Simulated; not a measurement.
# Which transitions make the dielectric constant of MgO?

Periclase (MgO), space group Fm3̄m (No. 225), a = 4.217 Å. The response was computed with PBE, from independent transitions between the bands, on a mesh of 10 × 10 × 10 k-points, with Gaussian lines of 0.47 eV full width.

By the Kramers–Kronig relation, ε₂ at all energies fixes ε₁ at zero, which with the ions held still is ε∞.

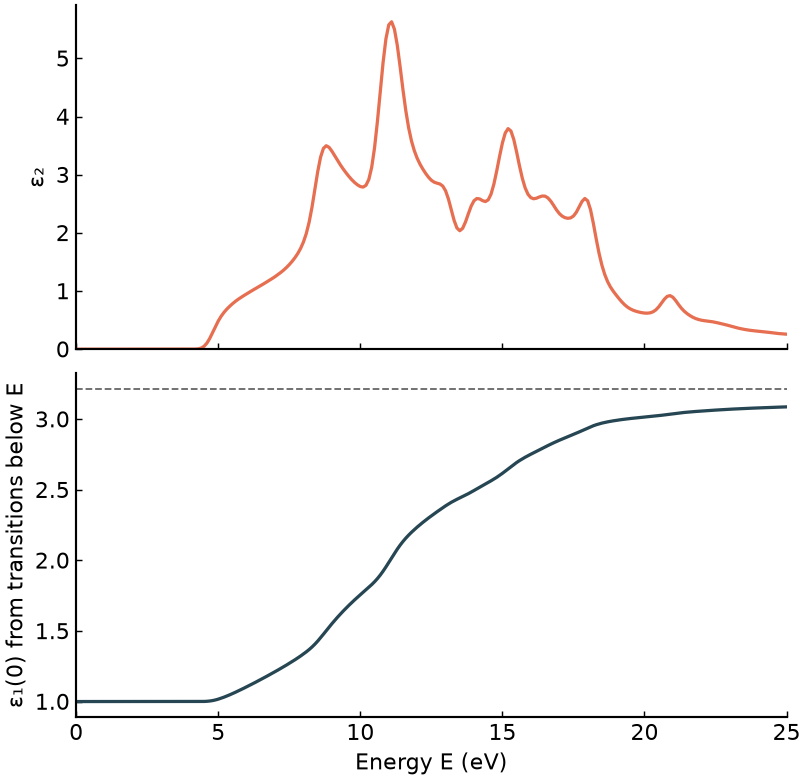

The lower curve adds up the transitions by ε₁(0) = 1 + (2/π) ∫ ε₂(E)/E dE, from zero to the energy on the axis. The dashed line marks where the run's own curve of ε₁ starts, 3.21. Transitions to still higher bands, which that curve lacks, take ε∞ to 3.26. Half of what exceeds 1 is reached at 11.4 eV; transitions above 15 eV add 0.65. The integral ends at 3.09, so a small part comes from transitions beyond the plot. Weighted with E instead of 1/E, the same integral counts electrons: up to 25 eV it comes to 4.4 electrons for each MgO.

Local fields, left out here, as a rule lower ε∞. The attraction between electron and hole is left out; with a gap this wide it binds excitons that shape the first part of a measured spectrum. PBE as a rule gives too small a gap, and with it too large a dielectric constant.

The run (SCF and optical response, PBE, MgO, 2 atoms, k-mesh 9×9×9, cutoff 420 eV, dense mesh 10×10×10) took 0.91 s on 16 threads of Arm Neoverse V2, shared host.
